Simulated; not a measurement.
# Bond lengths in Al₀.₈₆₁Ga₀.₁₃₉N

A wurtzite-type alloy, Al₀.₈₆₁Ga₀.₁₃₉N, in a cell of 72 atoms. Calculated with the PBE functional (a plane-wave cutoff of 420 eV and 2 × 2 × 2 k-points). The mixed sites were filled at random, and cell and atoms were relaxed.

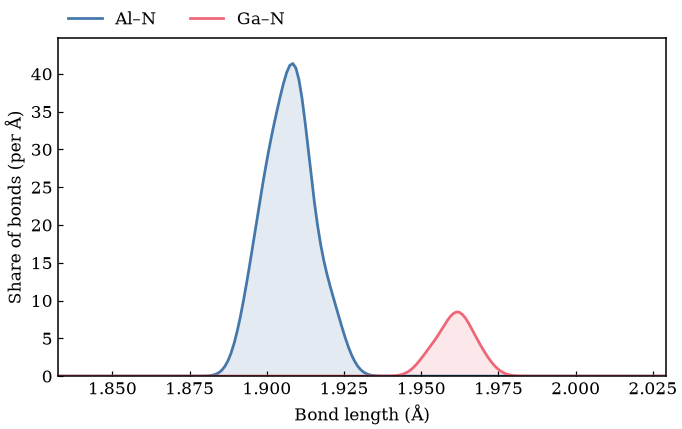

Al–N bonds average 1.907 Å and Ga–N bonds 1.961 Å. That is a difference of 0.05 Å between atoms that share one kind of site, so the atoms round them have to move. The mean over all bonds is 1.915 Å. The curves are smoothed by 0.004 Å.

Cost of the run (cell relaxation, PBE, Al31Ga5N36, 72 atoms, k-mesh 2×2×2, cutoff 420 eV): 72 s of wall time on 8 threads of Arm Neoverse V2, shared host.
